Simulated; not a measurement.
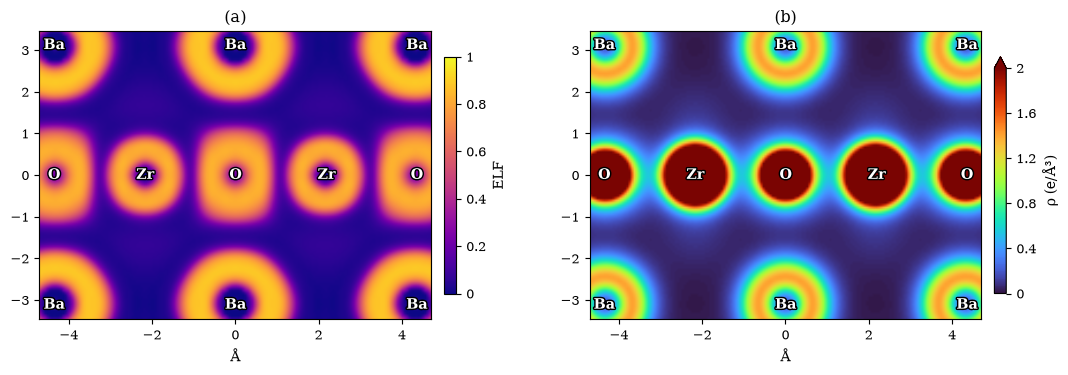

The picture shows: BaZrO₃. (a) ELF; (b) valence electron density on the (101̄) plane of the conventional cell.

Space group P4/mmm; computed pressure about −13 GPa in this cell.

Method: DFT PBE, scalar-relativistic, plane waves, PAW.

Core electrons are frozen (PAW), and the valence fields are smoothed inside the atomic spheres.

Read the bonding off the picture.

Answer.
- The section cuts through Ba, Zr and O sites.
- Zr–O (2.18 Å): the density is about 0.56 e/Å³ at the midpoint; the ELF peaks at about 0.85 in the valence shell of O, 0.6 Å from its nucleus, and drops to about 0.15 between the two atoms (no shared electron pair shows on this line).
- Between the atoms the lowest density in this plane is 0.02 e/Å³.
- The features right at Ba and Zr lie inside the PAW spheres, where the map follows smoothed inner orbitals and isn't to be read closely.

Time and hardware: the PBE single point behind this (5 atoms in its input) took 3.6 s of wall time on one thread of AMD EPYC 9R45 (Zen 5). The host was shared, so the time is rough. The program was a development build.
